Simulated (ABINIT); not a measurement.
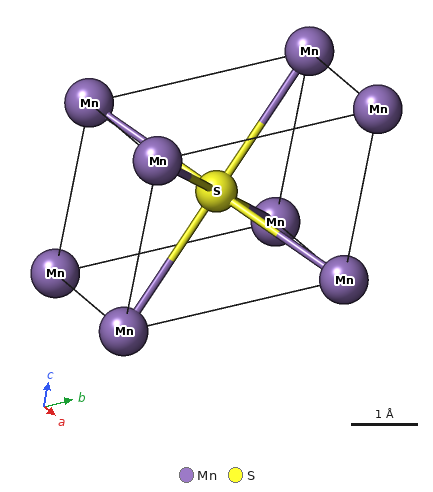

The structure as given in the input (ball-and-stick view of the cell of the calculation, seen slightly off an axis). An atom can appear more than once, as a periodic image.

# Hubbard response calculation of MnS (part 1 of 4)

- system: MnS (2 atoms in the cell)
- method: Kohn-Sham DFT of a periodic cell, LDA, DFT+U, JTH PAW LDA v2.0, spin-polarised (ABINIT 10.8.3)

The structure derives from a Materials Project entry.

## The input
```
# Datasets
ndtset 4

# Pseudopotentials
pp_dirpath "./"
pseudos "Mn.LDA_PW-JTH.xml, S.LDA_PW-JTH.xml"

# Structure
acell 3.645757513 3.645757513 3.645757513 Angstrom
rprim
     0.5019522026     0.2898022393     0.8148979374
    -0.5019522026     0.2898022393     0.8148979374
     0.0000000000    -0.5796044786     0.8148979374
ntypat 2
znucl 25 16
natom 2
typat 1 2
xred
            0.0            0.0            0.0
            1/2            1/2            1/2

# Plane-wave basis
ecut 598.650497 eV
pawecutdg 44.0

# k points
kptopt 2
ngkpt 4 4 4
nshiftk 1
shiftk 0.0 0.0 0.0

# Exchange and correlation
ixc 7

# Bands and occupations
nband 16
occopt 3
tsmear 0.00183747

# Spin
nsppol 2
spinat
     0.0000000000     0.0000000000     4.0000000000
     0.0000000000     0.0000000000     0.0000000000
nsym 1

# DFT+U
usepawu 1
lpawu 2 -1
upawu 4.0 0.0 eV
jpawu 0.0 0.0 eV
dmatpuopt 3

# SCF cycle
nstep 120
tolvrs 1.0e-9

# Output
prteig 0
prtebands 0
prtden 0
prtwf 0

# Linear response
irdwfk 1
macro_uj 1
pawujat 1
pawujv1 -0.15 eV
pawujv2 -0.05 eV
pawujv3 0.05 eV
pawujv4 0.15 eV
```

## File gs.abi
```
# Pseudopotentials
pp_dirpath "./"
pseudos "Mn.LDA_PW-JTH.xml, S.LDA_PW-JTH.xml"

# Structure
acell 3.645757513 3.645757513 3.645757513 Angstrom
rprim
     0.5019522026     0.2898022393     0.8148979374
    -0.5019522026     0.2898022393     0.8148979374
     0.0000000000    -0.5796044786     0.8148979374
ntypat 2
znucl 25 16
natom 2
typat 1 2
xred
            0.0            0.0            0.0
            1/2            1/2            1/2

# Plane-wave basis
ecut 598.650497 eV
pawecutdg 44.0

# k points
kptopt 2
ngkpt 4 4 4
nshiftk 1
shiftk 0.0 0.0 0.0

# Exchange and correlation
ixc 7

# Bands and occupations
nband 16
occopt 3
tsmear 0.00183747

# Spin
nsppol 2
spinat
     0.0000000000     0.0000000000     4.0000000000
     0.0000000000     0.0000000000     0.0000000000
nsym 1

# DFT+U
usepawu 1
lpawu 2 -1
upawu 4.0 0.0 eV
jpawu 0.0 0.0 eV
dmatpuopt 3

# SCF cycle
nstep 120
tolvrs 1.0e-9

# Output
prteig 0
prtebands 0
prtden 0
```

Launch command:
```bash
abinit gs.abi > log 2>&1
ln -s gso_WFK runi_DS1_WFK
ln -s gso_WFK runi_DS2_WFK
ln -s gso_WFK runi_DS3_WFK
ln -s gso_WFK runi_DS4_WFK
abinit run.abi > log 2>&1
lruj runo_DS1_LRUJ.nc runo_DS2_LRUJ.nc runo_DS3_LRUJ.nc runo_DS4_LRUJ.nc > lruj.log 2>&1
```

## What the program printed
```
.Version 10.8.3 of ABINIT
 DATASET    1 : space group P1 (#  1); Bravais aP (primitive triclinic)
================================================================================
 Values of the parameters that define the memory need for DATASET  1.
     intxc =       0    ionmov =       0      iscf =      17    lmnmax =      18
     lnmax =       6     mgfft =      30  mpssoang =       3    mqgrid =    3001
     natom =       2  nloc_mem =       2    nspden =       2   nspinor =       1
    nsppol =       2      nsym =       1    n1xccc =       1    ntypat =       2
    occopt =       3   xclevel =       1
       mpw =        1152          nfft =       27000          nkpt =          36
 PAW method is used; the additional fine FFT grid is defined by:
   mgfftf=        45    nfftf =     91125
================================================================================
================================================================================

 DATASET    2 : space group P1 (#  1); Bravais aP (primitive triclinic)
================================================================================
 Values of the parameters that define the memory need for DATASET  2.
     intxc =       0    ionmov =       0      iscf =      17    lmnmax =      18
     lnmax =       6     mgfft =      30  mpssoang =       3    mqgrid =    3001
     natom =       2  nloc_mem =       2    nspden =       2   nspinor =       1
    nsppol =       2      nsym =       1    n1xccc =       1    ntypat =       2
    occopt =       3   xclevel =       1
       mpw =        1152          nfft =       27000          nkpt =          36
 PAW method is used; the additional fine FFT grid is defined by:
   mgfftf=        45    nfftf =     91125
================================================================================
================================================================================

 DATASET    3 : space group P1 (#  1); Bravais aP (primitive triclinic)
================================================================================
 Values of the parameters that define the memory need for DATASET  3.
     intxc =       0    ionmov =       0      iscf =      17    lmnmax =      18
     lnmax =       6     mgfft =      30  mpssoang =       3    mqgrid =    3001
     natom =       2  nloc_mem =       2    nspden =       2   nspinor =       1
    nsppol =       2      nsym =       1    n1xccc =       1    ntypat =       2
    occopt =       3   xclevel =       1
       mpw =        1152          nfft =       27000          nkpt =          36
 PAW method is used; the additional fine FFT grid is defined by:
   mgfftf=        45    nfftf =     91125
================================================================================
================================================================================

 DATASET    4 : space group P1 (#  1); Bravais aP (primitive triclinic)
================================================================================
 Values of the parameters that define the memory need for DATASET  4.
     intxc =       0    ionmov =       0      iscf =      17    lmnmax =      18
     lnmax =       6     mgfft =      30  mpssoang =       3    mqgrid =    3001
     natom =       2  nloc_mem =       2    nspden =       2   nspinor =       1
    nsppol =       2      nsym =       1    n1xccc =       1    ntypat =       2
    occopt =       3   xclevel =       1
       mpw =        1152          nfft =       27000          nkpt =          36
 PAW method is used; the additional fine FFT grid is defined by:
   mgfftf=        45    nfftf =     91125
================================================================================
================================================================================

--------------------------------------------------------------------------------
------------- Echo of variables that govern the present computation ------------
--------------------------------------------------------------------------------
 -outvars: echo values of preprocessed input variables --------
            acell      6.8894832210E+00  6.8894832210E+00  6.8894832210E+00 Bohr
              amu      5.49380500E+01  3.20660000E+01
         atvshift1      -0.00551   -0.00551   -0.00551   -0.00551   -0.00551
                        -0.00551   -0.00551   -0.00551   -0.00551   -0.00551
                         0.00000    0.00000    0.00000    0.00000    0.00000
                         0.00000    0.00000    0.00000    0.00000    0.00000
         atvshift2      -0.00184   -0.00184   -0.00184   -0.00184   -0.00184
                        -0.00184   -0.00184   -0.00184   -0.00184   -0.00184
                         0.00000    0.00000    0.00000    0.00000    0.00000
                         0.00000    0.00000    0.00000    0.00000    0.00000
         atvshift3       0.00184    0.00184    0.00184    0.00184    0.00184
                         0.00184    0.00184    0.00184    0.00184    0.00184
                         0.00000    0.00000    0.00000    0.00000    0.00000
                         0.00000    0.00000    0.00000    0.00000    0.00000
         atvshift4       0.00551    0.00551    0.00551    0.00551    0.00551
                         0.00551    0.00551    0.00551    0.00551    0.00551
                         0.00000    0.00000    0.00000    0.00000    0.00000
                         0.00000    0.00000    0.00000    0.00000    0.00000
           diemix      4.50000000E-01
        dmatpuopt           3
             ecut      2.20000000E+01 Hartree
           irdwfk           1
              ixc           7
           jdtset        1    2    3    4
           kptopt           2
         kptrlatt        4    0    0      0    4    0      0    0    4
          kptrlen      2.75579329E+01
            lpawu           2      -1
         macro_uj        1
            natom           2
            nband          16
        natvshift        5
           ndtset           4
            ngfft          30      30      30
          ngfftdg          45      45      45
             nkpt          36
           nspden           2
           nsppol           2
            nstep         120
             nsym           1
           ntypat           2
           occopt           3
        pawecutdg      4.40000000E+01 Hartree
           pawujv1    -5.5123983263E-03 Hartree
           pawujv2    -1.8374661088E-03 Hartree
           pawujv3     1.8374661088E-03 Hartree
           pawujv4     5.5123983263E-03 Hartree
           prtden           0
        prtebands           0
           prteig           0
            prtwf           0
            rprim      5.0195220260E-01  2.8980223930E-01  8.1489793740E-01
                      -5.0195220260E-01  2.8980223930E-01  8.1489793740E-01
                       0.0000000000E+00 -5.7960447860E-01  8.1489793740E-01
          spgroup           1
           spinat      0.0000000000E+00  0.0000000000E+00  4.0000000000E+00
                       0.0000000000E+00  0.0000000000E+00  0.0000000000E+00
           tolvrs      1.00000000E-09
           tsmear      1.83747000E-03 Hartree
            typat      1  2
            upawu      1.46997289E-01  0.00000000E+00 Hartree
          usepawu           1
           useylm           1
           xangst      0.0000000000E+00  0.0000000000E+00  0.0000000000E+00
                       0.0000000000E+00  0.0000000000E+00  4.4563804164E+00
            xcart      0.0000000000E+00  0.0000000000E+00  0.0000000000E+00
                       0.0000000000E+00  0.0000000000E+00  8.4213384999E+00
             xred      0.0000000000E+00  0.0000000000E+00  0.0000000000E+00
                       5.0000000000E-01  5.0000000000E-01  5.0000000000E-01
            znucl       25.00000   16.00000

================================================================================

 chkinp: Checking input parameters for consistency, jdtset=   1.

 chkinp: Checking input parameters for consistency, jdtset=   2.

 chkinp: Checking input parameters for consistency, jdtset=   3.

 chkinp: Checking input parameters for consistency, jdtset=   4.

================================================================================
== DATASET  1 ==================================================================

--- !DatasetInfo
iteration_state: {dtset: 1, }
dimensions: {natom: 2, nkpt: 36, mband: 16, nsppol: 2, nspinor: 1, nspden: 2, mpw: 1152, }
cutoff_energies: {ecut:  22.0, pawecutdg:  44.0, }
electrons: {nelect:   2.10000000E+01, charge:   0.00000000E+00, occopt:   3.00000000E+00, tsmear:   1.83747000E-03, }
meta: {optdriver: 0, ionmov: 0, optcell: 0, iscf: 17, paral_kgb: 0, }
...

 Exchange-correlation functional for the present dataset will be:
  LDA: Perdew-Wang 92 LSD fit to Ceperley-Alder data - ixc=7
  J.P.Perdew and Y.Wang, PRB 45, 13244 (1992)

 Real(R)+Recip(G) space primitive vectors, cartesian coordinates (Bohr,Bohr^-1):
 R(1)=  3.4581913  1.9965877  5.6142257  G(1)=  0.1445843  0.0834758  0.0593730
 R(2)= -3.4581913  1.9965877  5.6142257  G(2)= -0.1445843  0.0834758  0.0593730
 R(3)=  0.0000000 -3.9931753  5.6142257  G(3)=  0.0000000 -0.1669515  0.0593730
 Unit cell volume ucvol=  2.3258329E+02 bohr^3
 Angles (23,13,12)=  6.02584819E+01  6.02584819E+01  6.02584819E+01 degrees

 Coarse grid specifications (used for wave-functions):

 getcut: wavevector=  0.0000  0.0000  0.0000  ngfft=  30  30  30
         ecut(hartree)=     22.000   => boxcut(ratio)=   2.06411

 Fine grid specifications (used for densities):

 getcut: wavevector=  0.0000  0.0000  0.0000  ngfft=  45  45  45
         ecut(hartree)=     44.000   => boxcut(ratio)=   2.13885

--- Pseudopotential description ------------------------------------------------
- pspini: atom type   1  psp file is ./Mn.LDA_PW-JTH.xml
 Pseudopotential format is: paw10
 basis_size (lnmax)=  6 (lmn_size= 18), orbitals=   0   0   1   1   2   2
 Spheres core radius: rc_sph= 2.11191681
 Shapefunction is SIN type: shapef(r)=[sin(pi*r/rshp)/(pi*r/rshp)]**2
 Radius for shape functions =  1.80270168
 Compensation charge density is not taken into account in XC energy/potential

- pspini: atom type   2  psp file is ./S.LDA_PW-JTH.xml
 Pseudopotential format is: paw10
 basis_size (lnmax)=  4 (lmn_size=  8), orbitals=   0   0   1   1
 Spheres core radius: rc_sph= 1.90380259
 Shapefunction is SIN type: shapef(r)=[sin(pi*r/rshp)/(pi*r/rshp)]**2
 Radius for shape functions =  1.40128485
 Compensation charge density is not taken into account in XC energy/potential

   6.74240171E+02                                ecore*ucvol(ha*bohr**3)
--------------------------------------------------------------------------------

-inwffil : will read wavefunctions from disk file runi_DS1_WFK

 ******************************************
 DFT+U Method used: FLL
 ******************************************

================================================================================

--- !BeginCycle
iteration_state: {dtset: 1, }
solver: {iscf: 17, nstep: 120, nline: 4, wfoptalg: 10, }
tolerances: {tolvrs: 1.00E-09, }
...

     iter   Etot(hartree)      deltaE(h)  residm     nres2   difmagsph maxmagsph
 ETOT  1  -115.28550725214    -1.153E+02 3.783E-04 6.383E-03 4.376E+00 4.376E+00
 ETOT  2  -115.28549494523     1.231E-05 2.357E-04 6.163E-04 5.659E-04 4.376E+00
 ETOT  3  -115.28549421707     7.282E-07 3.678E-04 2.160E-04 9.344E-05 4.376E+00
 ETOT  4  -115.28549371829     4.988E-07 1.401E-04 5.609E-06 3.750E-05 4.376E+00
 ETOT  5  -115.28549373808    -1.979E-08 2.095E-04 2.025E-06 8.186E-05 4.376E+00
 ETOT  6  -115.28549374262    -4.542E-09 1.098E-04 1.951E-07 3.461E-05 4.376E+00
 ETOT  7  -115.28549374355    -9.318E-10 1.133E-04 3.921E-08 2.454E-05 4.376E+00
 ETOT  8  -115.28549374382    -2.649E-10 8.425E-05 1.723E-08 1.527E-05 4.376E+00
 ETOT  9  -115.28549374380     1.667E-11 7.824E-05 1.127E-09 2.643E-06 4.376E+00
 ETOT 10  -115.28549374380    -1.506E-12 7.166E-05 5.949E-11 1.436E-06 4.376E+00

 At SCF step   10       nres2   =  5.95E-11 < tolvrs=  1.00E-09 =>converged.

 Cartesian components of stress tensor (hartree/bohr^3)
  sigma(1 1)=  7.28307656E-05  sigma(3 2)= -1.33290166E-11
  sigma(2 2)=  7.28307543E-05  sigma(3 1)= -3.82134981E-12
  sigma(3 3)=  5.57571780E-05  sigma(2 1)= -6.42849462E-12
```

Time and hardware: the ABINIT run behind this (2 atoms in its input) took 2.3 min of wall time on one thread of Intel Xeon 6975P-C (Granite Rapids). The host was shared with other jobs.
